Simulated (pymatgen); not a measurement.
# CuSeO₄: X-ray and neutron lines compared

CuSeO₄ (space group Cmcm, No. 63), with a = 5.527 Å, b = 7.934 Å and c = 6.567 Å (computed by DFT). Both patterns were computed from this one structure by kinematic theory, for Cu Kα radiation (1.5418 Å) and neutrons of 1.494 Å (nuclear scattering alone). The axis Q = 4π sin θ/λ doesn’t depend on the wavelength, so lines of the same planes stand at the same place.

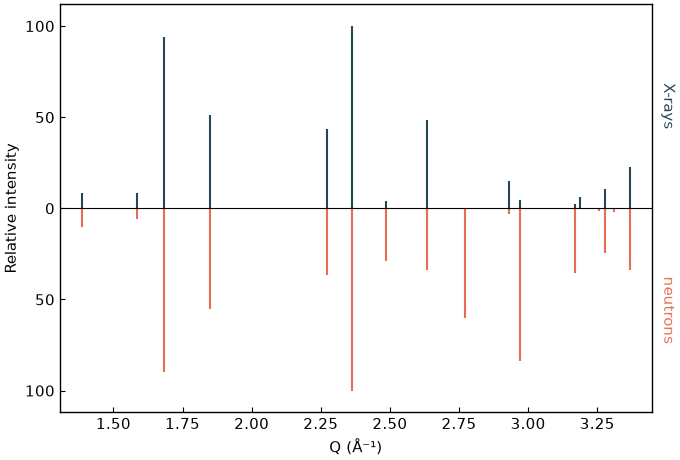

(112), at d = 2.659 Å, is the strongest line with both in the range shown. (202) goes from 4 % with X-rays to 84 % with neutrons. X-rays scatter from electrons, so Se with 34 of them outweighs O with 8, and the atoms' scattering falls off towards high Q. Neutrons scatter from nuclei, without such a fall-off, and with scattering lengths that have nothing to do with the number of electrons: 8.0 fm for Se, 7.7 fm for Cu and 5.8 fm for O. Both patterns are scaled to their strongest line in the range shown; lines under about 2 % are missing. The structure is taken as given: this run doesn't tell whether it is the form that the compound takes at room conditions.

What the underlying runs cost (pymatgen, CuSeO4), all on 1 thread of AMD EPYC 7R43 (Zen 3), shared host:

| run | wall time |
| --- | --- |
| X-ray powder pattern | 2.9 s |
| neutron powder pattern | 1.9 s |
